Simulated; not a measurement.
# Bilayer Bi2TeSe2: surface electronic structure, part 3 of 4

How far below the vacuum do the levels of bilayer Bi2TeSe2 lie, and where along the normal do they sit?

DFT, PBEsol, plane-wave PAW, default files, scalar-relativistic (the session's first sound run).

So far, ionisation potential, upper face (eV): step 3 (relaxing the atoms) 5.53.

## (4) Bands by layer (continued)

The broadened DOS, unweighted empty DOS by E, zero at the valence-band maximum; read off at these points:

| E (eV) | broadened DOS, unweighted empty DOS (states/eV/cell) |
| --- | --- |
| -0.93 | 0 |
| -0.63 | 0 |
| -0.23 | 3.6e-5 |
| -0.03 | 8.3e-4 |
| 0.07 | 0.00309 |
| 0.37 | 0.0687 |
| 0.77 | 0.992 |
| 1.07 | 2.59 |
| 1.37 | 4.43 |
| 1.77 | 8.53 |
| 1.97 | 9.26 |
| 2.07 | 9.08 |
| 2.47 | 7.86 |
| 2.77 | 6.00 |
| 3.07 | 4.37 |
| 3.47 | 5.20 |
| 3.77 | 7.27 |
| 3.97 | 7.78 |
| 4.07 | 7.63 |
| 4.47 | 7.14 |
| 4.77 | 6.86 |

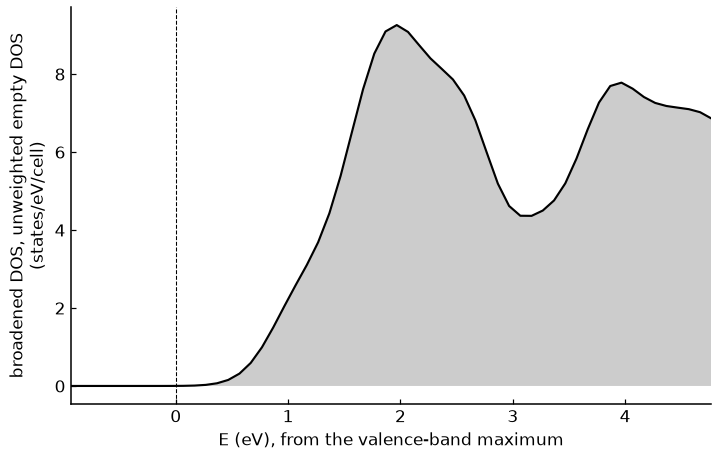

Broadened DOS, unweighted empty DOS against E.

Recipe: projected DOS times atomic cross section and asymmetry factor (unpolarised light, 90° from the beam), occupied states only, Fermi edge at 300 K, a Lorentzian width of 0.2 eV growing by 0 eV per eV of binding energy, and a resolution of 0.1 eV. Each atom is damped by exp[−depth/(λ cos θ)], θ = 60° from the normal, λ from the universal curve. Curves are cut 10 eV under the photon energy, above any shell that the free atom's threshold puts out of reach, or at the lower edge of the window: 10.6 eV at 21.2 eV, 24.9 eV at 40.8 eV, 24.9 eV at 400 eV, 24.9 eV at 1486.7 eV and 24.9 eV at 5414.7 eV. Matrix elements of the solid and inelastic losses aren't modelled, nor non-dipole terms, which matter above 3 keV.

Share of each shell in the spectrum's area (%), by photon energy:

| shell | 21.2 eV | 40.8 eV | 400 eV | 1486.7 eV | 5414.7 eV |
| --- | --- | --- | --- | --- | --- |
| Se 4s | 0.0 | 1.3 | 11.6 | 4.7 | 5.8 |
| Se 4p | 61.5 | 5.4 | 19.4 | 6.6 | 3.6 |
| Bi 6s | 2.5 | 0.2 | 3.8 | 2.3 | 4.5 |
| Bi 6p | 19.2 | 2.8 | 2.2 | 1.9 | 3.5 |
| Bi 5d | 0.0 | 89.1 | 54.8 | 79.9 | 77.0 |
| Te 5s | 0.1 | 0.2 | 3.3 | 1.7 | 2.6 |
| Te 5p | 16.7 | 1.1 | 4.8 | 2.9 | 3.0 |

Cross sections used, in Mb an electron:

| shell | 21.2 eV | 40.8 eV | 400 eV | 1486.7 eV | 5414.7 eV |
| --- | --- | --- | --- | --- | --- |
| Se 4s | - | 0.075 | 0.0099 | 0.0011 | 8.1e-5 |
| Se 4p | 2.0 | 0.14 | 0.0076 | 6.9e-4 | 2.4e-5 |
| Bi 6s | 0.44 | 0.037 | 0.0038 | 5.5e-4 | 6.3e-5 |
| Bi 6p | 1.4 | 0.22 | 0.0021 | 3.6e-4 | 3.9e-5 |
| Bi 5d | - | 2.4 | 0.015 | 0.0041 | 2.3e-4 |
| Te 5s | 0.034 | 0.053 | 0.0072 | 8.4e-4 | 7.4e-5 |
| Te 5p | 1.4 | 0.15 | 0.0048 | 6.2e-4 | 3.9e-5 |

Regions along c: top from 21.6 to 28.2 Å, middle from 13.4 to 18.5 Å.

States with weight above 0.08 nearest the zero at K of the zone, within the window kept, -5.4 to 5.7 eV (levels that the program groups as degenerate share a row):

| E (eV) | weight, total | weight, top | weight, middle |
| --- | --- | --- | --- |
| -2.86 | 2.00 | 0.37 | 0.76 |
| -2.64 | 1.00 | 0.30 | 0.23 |
| -1.62 | 2.00 | 0.40 | 0.42 |
| -1.21 | 1.00 | 0.17 | 0.27 |
| -0.71 | 2.00 | 0.37 | 0.57 |
| -0.43 | 1.00 | 0.13 | 0.34 |
| 1.85 | 2.00 | 0.41 | 0.57 |
| 2.13 | 1.00 | 0.24 | 0.32 |
| 2.61 | 2.00 | 0.47 | 0.55 |
| 2.63 | 1.00 | 0.26 | 0.32 |

States with weight above 0.08 nearest the zero at Γ of the zone, within the window kept, -5.4 to 5.7 eV (levels that the program groups as degenerate share a row):

| E (eV) | weight, total | weight, top | weight, middle |
| --- | --- | --- | --- |
| -1.61 | 2.00 | 0.25 | 1.27 |
| -1.02 | 1.00 | 0.45 | 0.03 |
| -1.00 | 1.00 | 0.45 | 0.04 |
| -0.70 | 2.00 | 0.17 | 0.15 |
| -0.61 | 2.00 | 0.17 | 0.23 |
| 0.00 | 1.00 | 0.05 | 0.61 |
| 0.68 | 1.00 | 0.17 | 0.23 |
| 0.94 | 1.00 | 0.15 | 0.39 |
| 1.35 | 2.00 | 0.33 | 0.64 |
| 1.65 | 2.00 | 0.52 | 0.42 |

States with weight above 0.08 nearest the zero at M of the zone, within the window kept, -5.4 to 5.7 eV (levels that the program groups as degenerate share a row):

| E (eV) | weight, total | weight, top | weight, middle |
| --- | --- | --- | --- |
| -1.85 | 1.00 | 0.19 | 0.22 |
| -1.36 | 1.00 | 0.29 | 0.18 |
| -1.19 | 1.00 | 0.12 | 0.14 |
| -1.01 | 1.00 | 0.15 | 0.32 |
| -0.85 | 1.00 | 0.11 | 0.25 |
| -0.57 | 1.00 | 0.18 | 0.36 |
| 1.05 | 1.00 | 0.23 | 0.28 |
| 1.50 | 1.00 | 0.21 | 0.40 |
| 1.92 | 1.00 | 0.18 | 0.30 |
| 1.93 | 1.00 | 0.20 | 0.30 |

The largest force component on a free atom is 0.090 eV/Å. The relaxation held a dispersion term that this run leaves out, so the two needn't agree; the term doesn't enter the levels.

## (5) With spin–orbit coupling

This step: DFT, PBEsol, plane-wave PAW, default files, with spin-orbit coupling.

Spin–orbit coupling splits and shifts levels of heavy atoms, so the bands are solved again with spinors.

Contents of input.yaml:

```yaml
crystal:
  lattice:
    - [4.183, 0.0, 0.0]
    - [-2.0915, 3.622584264, 0.0]
    - [0.0, 0.0, 31.8062215999]
  atoms:
    - { symbol: Se, position: [0.0, 0.0, 0.7601150528] }
    - { symbol: Bi, position: [0.6666666667, 0.3333333333, 0.7127350412] }
    - { symbol: Te, position: [0.3333333333, 0.6666666667, 0.6470839653] }
    - { symbol: Bi, position: [0.0, 0.0, 0.5821178663] }
    - { symbol: Se, position: [0.6666666667, 0.3333333333, 0.5341114105] }
    - { symbol: Se, position: [0.3333333333, 0.6666666667, 0.4658885895] }
    - { symbol: Bi, position: [0.0, 0.0, 0.4178821337] }
    - { symbol: Te, position: [0.6666666667, 0.3333333333, 0.3529160347] }
    - { symbol: Bi, position: [0.3333333333, 0.6666666667, 0.2872649588] }
    - { symbol: Se, position: [0.0, 0.0, 0.2398849472] }
kpoints:
  mp_grid: { grid: [6, 6, 1] }
  band_path:
    path:
      - [0.3333333333333, 0.3333333333333, 0.0]
      - [0.0, 0.0, 0.0]
      - [0.5, 0.0, 0.0]
      - [0.3333333333333, 0.3333333333333, 0.0]
    npoints: 20
scf:
  occupations: { method: fermi_dirac, width: 0.02 }
  n_extra_bands: 34
hamiltonian:
  xc: pbesol
  pseudopotentials: { kind: paw_fr }
output:
  forces: true
  write_potential: true
  volumetric_format: []
  fatbands: true
magnetization:
  noncollinear: true
  spin_orbit: true
```

Started as:

```console
> dft run input.yaml --threads 4 --pin off --max-ram 14336MiB --backend cpu --events-out ev --progress --plain --runs-dir out
```

Numbers of over 12 decimals in the logs are rounded to 6 here.

Output:

```text
[...]
non-collinear run that drives no moment, with spin-orbit: no starting moment large enough to seed its density (crystal.atoms[].spin), no starting occupations that ask for one, no magnetisation constraint and no magnetic field, so the semilocal B_xc is pinned to zero
Crystal: 10 atoms, lattice volume = 481.968 Å³
Basis set: ecut = 420 eV, 9245 PW (Γ), exchange–correlation on 60×60×432 points (8 copies of the dense FFT grid, shifted against one another)
Bands: 190, of which v1, the nominal top of the filled ones, is band 156 counted from 1 (155 counted from 0)
Symmetry: 12 space group operations + 12 with time reversal
[...]
k-points: 7 of 36
Projection manifold: j_resolved (fully-relativistic pseudo-atomic orbitals)
[...]
SCF iter   1: F=—  HF=-84640.206718 eV  |F-HF|=—  |Δ(HF+E_count)|=         —  Δρ=1.86e-2  dr2=4.15e0  dr2_m=0.00e0 (ungated)  ethr=2.67e-3  |M|=0.00e0 ∫|m|=0.00e0 μB  |m|>n=0.0e0 m-floor=0.0e0 τ_xc=0.0e0  β_m=0.30  ⟨swp⟩=5.3  Hψ=3877  notcnv=0  defer=2
[...]
spin=Noncollinear: Resta preconditioning applied to the charge; magnetization (m_x, m_y, m_z) channels mix plain (no charge-response kernel on spin).
SCF iter   2: F=—  HF=-84639.497061 eV  |F-HF|=—  |Δ(HF+E_count)|=   7.10e-1  Δρ=1.02e-2  dr2=9.62e-1  dr2_m=0.00e0 (ungated)  ethr=2.66e-3  |M|=0.00e0 ∫|m|=0.00e0 μB  |m|>n=0.0e0 m-floor=0.0e0 τ_xc=0.0e0  β_m=0.73  ⟨swp⟩=3.0  Hψ=798  notcnv=0  defer=50
[...]
spin=Noncollinear: LDOS preconditioning applied to the charge; magnetization (m_x, m_y, m_z) channels mix plain (no charge-response kernel on spin).
SCF iter   3: F=—  HF=-84639.334558 eV  |F-HF|=—  |Δ(HF+E_count)|=   1.63e-1  Δρ=3.55e-3  dr2=2.66e-1  dr2_m=0.00e0 (ungated)  ethr=6.16e-4  |M|=0.00e0 ∫|m|=0.00e0 μB  |m|>n=0.0e0 m-floor=0.0e0 τ_xc=0.0e0  β_m=0.68  ⟨swp⟩=3.0  Hψ=1031  notcnv=0  defer=194
[...]
SCF iter   9: F=-84639.302309 eV  HF=-84639.302309 eV  |F-HF|=2.26e-8  |Δ(HF+E_count)|=   4.32e-7  Δρ=1.76e-6  dr2=1.93e-8  dr2_m=0.00e0 (ungated)  ethr=6.41e-11  |M|=0.00e0 ∫|m|=0.00e0 μB  |m|>n=0.0e0 m-floor=0.0e0 τ_xc=0.0e0  ⟨swp⟩=19.6  Hψ=5729  notcnv=0
SCF 1 converged in 9 iterations: F = -84639.302309 eV  dr2 = 1.93e-8
[...]
WARN: The input density's exchange-correlation potential varies sharply where the density is thin. Do not read a vacuum level from v_tot or v_xc, or from such a field of the output density. On a cell that repeats whose density bears no net charge and no dipole along the vacuum's axis use v_es (v_loc + v_h of the components); under efield.dipole_correction with no amplitude use v_es + v_field, which holds any external [...]
SCF converged after 9 iterations
Magnetization: |M| = 0.0000 μB,  M = (+0.0000, +0.0000, +0.0000) μB
Absolute magnetization: 0.0000 μB (∫|m|)
  site 0: m = (+0.0000, +0.0000, +0.0000) μB, |m| = 0.0000 μB  (R = 1.17 Å)
  site 1: m = (+0.0000, +0.0000, +0.0000) μB, |m| = 0.0000 μB  (R = 1.17 Å)
  site 2: m = (+0.0000, +0.0000, +0.0000) μB, |m| = 0.0000 μB  (R = 1.31 Å)
  site 3: m = (+0.0000, +0.0000, +0.0000) μB, |m| = 0.0000 μB  (R = 1.18 Å)
  site 4: m = (+0.0000, +0.0000, +0.0000) μB, |m| = 0.0000 μB  (R = 1.18 Å)
  site 5: m = (+0.0000, +0.0000, +0.0000) μB, |m| = 0.0000 μB  (R = 1.18 Å)
  site 6: m = (+0.0000, +0.0000, +0.0000) μB, |m| = 0.0000 μB  (R = 1.18 Å)
  site 7: m = (+0.0000, +0.0000, +0.0000) μB, |m| = 0.0000 μB  (R = 1.31 Å)
  site 8: m = (+0.0000, +0.0000, +0.0000) μB, |m| = 0.0000 μB  (R = 1.17 Å)
  site 9: m = (+0.0000, +0.0000, +0.0000) μB, |m| = 0.0000 μB  (R = 1.17 Å)
Free energy (F): -84639.302309 eV
[...]
Internal energy: -84639.300724 eV  (E = F + TS)
E sigma→0 (E₀):  -84639.301517 eV
Entropy (-TS):   -0.001586 eV (-0.159 meV/atom)
Fermi energy:    3.362554 eV
[...]
--- Forces (eV/Å), atoms counted from 1 ---
  atom   1  Se     0.00000000    -0.00000000     0.16924682
  atom   2  Bi     0.00000000     0.00000000     0.04199469
  atom   3  Te     0.00000000    -0.00000000     0.01793447
  atom   4  Bi    -0.00000000    -0.00000000     0.09220242
  atom   5  Se    -0.00000000     0.00000000    -0.17064844
  atom   6  Se     0.00000000    -0.00000000     0.17064844
  atom   7  Bi    -0.00000000     0.00000000    -0.09220242
  atom   8  Te    -0.00000000     0.00000000    -0.01793447
  atom   9  Bi     0.00000000    -0.00000000    -0.04199469
  atom  10  Se    -0.00000000     0.00000000    -0.16924682
  max |Σ_I F_I| component: 1.85e-17 eV/Å
--- Band table (eV; the first three rows and the last of 7) ---
  k-point 0: bands = [... 152 lower, 3.1405, 3.1405, 3.3439, 3.3439, 3.3780, 3.3780, 3.8318, 3.8318, ... 30 higher]
  k-point 1: bands = [... 152 lower, 3.1161, 3.1161, 3.2590, 3.2590, 3.9381, 3.9381, 4.2589, 4.2589, ... 30 higher]
  k-point 2: bands = [... 152 lower, 2.7861, 2.7861, 3.1085, 3.1085, 4.1601, 4.1601, 4.6957, 4.6957, ... 30 higher]
  k-point 6: bands = [... 152 lower, 2.7667, 2.7667, 3.0151, 3.0151, 4.7987, 4.7987, 5.1578, 5.1578, ... 30 higher]
```

Wall time 17 min (4 threads of Arm Neoverse V2, shared host); peak memory 7.6 GiB.

Numbers from this step:

| Quantity | Value |
| --- | --- |
| free energy | -84639.3023 eV |
| energy at zero smearing | -84639.3015 eV |
| smearing term TS | 0.001586 eV |
| Fermi energy | 3.363 eV |

Electronic bands along the path, in eV, zero at the Fermi level; # counts the bands kept:

| point | #31 | #32 | #33 | #34 | #35 | #36 | #37 | #38 |
| --- | --- | --- | --- | --- | --- | --- | --- | --- |
| K | -0.65 | -0.65 | -0.60 | -0.60 | -0.35 | -0.35 | 1.44 | 1.44 |
| Γ | -0.28 | -0.28 | -0.22 | -0.22 | -0.02 | -0.02 | 0.01 | 0.01 |
| M | -0.80 | -0.80 | -0.79 | -0.79 | -0.40 | -0.40 | 0.84 | 0.84 |
| K | -0.65 | -0.65 | -0.60 | -0.60 | -0.35 | -0.35 | 1.44 | 1.44 |

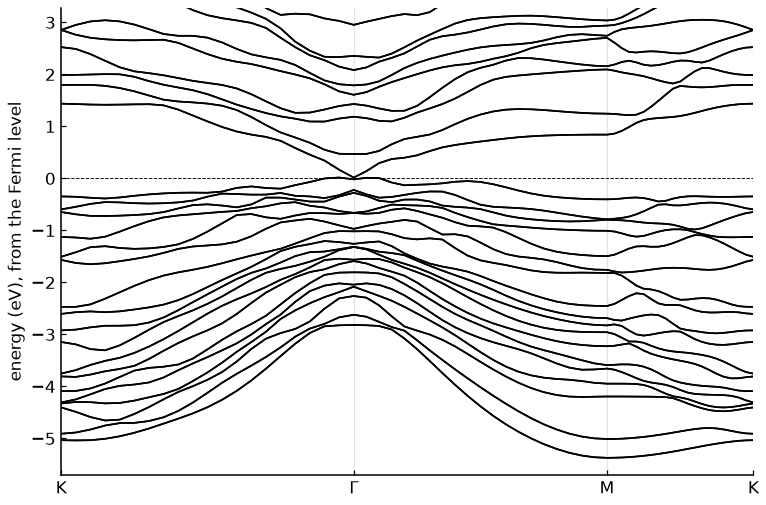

Electronic bands along the path.

Of the bands kept, 2 cross the Fermi level on this path (spinor bands, one electron each).

## (6) Spin texture

Spinor states on a small grid round the zone centre. With an inversion centre and no moments every level is a pair of opposite spins, so no net spin is expected.

Changes to input.yaml since step 5:

```diff
@@ -20,7 +20,12 @@
     path:
-      - [0.3333333333333, 0.3333333333333, 0.0]
-      - [0.0, 0.0, 0.0]
-      - [0.5, 0.0, 0.0]
-      - [0.3333333333333, 0.3333333333333, 0.0]
-    npoints: 20
+      - [-0.2662981, -0.0974719, 0.0]
+      - [-0.1997235, -0.1307591, 0.0]
+      - [-0.133149, -0.1640464, 0.0]
+      - [-0.0665745, -0.1973336, 0.0]
+      - [0.0, -0.2306209, 0.0]
+      - [0.0665745, -0.2639081, 0.0]
+      # [... 73 more points ...]
+      - [0.1997235, 0.1307591, 0.0]
+      - [0.2662981, 0.0974719, 0.0]
+    npoints: 1
 scf:
```

Output:

```text
[...]
Crystal: 10 atoms, lattice volume = 481.968 Å³
Basis set: ecut = 420 eV, 9245 PW (Γ), exchange–correlation on 60×60×432 points (8 copies of the dense FFT grid, shifted against one another)
Bands: 190, of which v1, the nominal top of the filled ones, is band 156 counted from 1 (155 counted from 0)
Symmetry: 12 space group operations + 12 with time reversal
[...]
k-points: 7 of 36
Projection manifold: j_resolved (fully-relativistic pseudo-atomic orbitals)
[...]
SCF iter   9: F=-84639.302309 eV  HF=-84639.302309 eV  |F-HF|=2.26e-8  |Δ(HF+E_count)|=   4.32e-7  Δρ=1.76e-6  dr2=1.93e-8  dr2_m=0.00e0 (ungated)  ethr=6.41e-11  |M|=0.00e0 ∫|m|=0.00e0 μB  |m|>n=0.0e0 m-floor=0.0e0 τ_xc=0.0e0  ⟨swp⟩=19.6  Hψ=5729  notcnv=0
SCF 1 converged in 9 iterations: F = -84639.302309 eV  dr2 = 1.93e-8
[...]
SCF converged after 9 iterations
Magnetization: |M| = 0.0000 μB,  M = (+0.0000, +0.0000, +0.0000) μB
Absolute magnetization: 0.0000 μB (∫|m|)
  site 0: m = (+0.0000, +0.0000, +0.0000) μB, |m| = 0.0000 μB  (R = 1.17 Å)
  site 1: m = (+0.0000, +0.0000, +0.0000) μB, |m| = 0.0000 μB  (R = 1.17 Å)
  site 2: m = (+0.0000, +0.0000, +0.0000) μB, |m| = 0.0000 μB  (R = 1.31 Å)
  site 3: m = (+0.0000, +0.0000, +0.0000) μB, |m| = 0.0000 μB  (R = 1.18 Å)
  site 4: m = (+0.0000, +0.0000, +0.0000) μB, |m| = 0.0000 μB  (R = 1.18 Å)
  site 5: m = (+0.0000, +0.0000, +0.0000) μB, |m| = 0.0000 μB  (R = 1.18 Å)
  site 6: m = (+0.0000, +0.0000, +0.0000) μB, |m| = 0.0000 μB  (R = 1.18 Å)
  site 7: m = (+0.0000, +0.0000, +0.0000) μB, |m| = 0.0000 μB  (R = 1.31 Å)
  site 8: m = (+0.0000, +0.0000, +0.0000) μB, |m| = 0.0000 μB  (R = 1.17 Å)
  site 9: m = (+0.0000, +0.0000, +0.0000) μB, |m| = 0.0000 μB  (R = 1.17 Å)
Free energy (F): -84639.302309 eV
[...]
Internal energy: -84639.300724 eV  (E = F + TS)
E sigma→0 (E₀):  -84639.301517 eV
Entropy (-TS):   -0.001586 eV (-0.159 meV/atom)
Fermi energy:    3.362554 eV
[...]
--- Forces (eV/Å), atoms counted from 1 ---
  atom   1  Se     0.00000000    -0.00000000     0.16924682
  atom   2  Bi     0.00000000     0.00000000     0.04199469
  atom   3  Te     0.00000000    -0.00000000     0.01793447
  atom   4  Bi    -0.00000000    -0.00000000     0.09220242
  atom   5  Se    -0.00000000     0.00000000    -0.17064844
  atom   6  Se     0.00000000    -0.00000000     0.17064844
  atom   7  Bi    -0.00000000     0.00000000    -0.09220242
  atom   8  Te    -0.00000000     0.00000000    -0.01793447
  atom   9  Bi     0.00000000    -0.00000000    -0.04199469
  atom  10  Se    -0.00000000     0.00000000    -0.16924682
  max |Σ_I F_I| component: 1.85e-17 eV/Å
--- Band table (eV; the first three rows and the last of 7) ---
  k-point 0: bands = [... 152 lower, 3.1405, 3.1405, 3.3439, 3.3439, 3.3780, 3.3780, 3.8318, 3.8318, ... 30 higher]
  k-point 1: bands = [... 152 lower, 3.1161, 3.1161, 3.2590, 3.2590, 3.9381, 3.9381, 4.2589, 4.2589, ... 30 higher]
  k-point 2: bands = [... 152 lower, 2.7861, 2.7861, 3.1085, 3.1085, 4.1601, 4.1601, 4.6957, 4.6957, ... 30 higher]
  k-point 6: bands = [... 152 lower, 2.7667, 2.7667, 3.0151, 3.0151, 4.7987, 4.7987, 5.1578, 5.1578, ... 30 higher]
```

Wall time 21 min (4 threads); peak memory 8.7 GiB.

The spin that the program lists for each member of a degenerate pair is arbitrary, and the pair's sum vanishes, so no texture is drawn.

[end of part 3 of 4]

[Logs are printed without paths, hosts, clocks, repeated set-up lines and the standing remarks that a program may print on its own settings, such as how far it seeks lower states.]

[Hosts, paths, dates, database ids (printed as entryN), source tags and the programs' standing remarks are cut or masked in the printed files.]

[Maps of the electrostatic potential energy from the program leave out the sawtooth potential of an applied field or a dipole correction, so their vacuum need not be flat; work functions include it.]
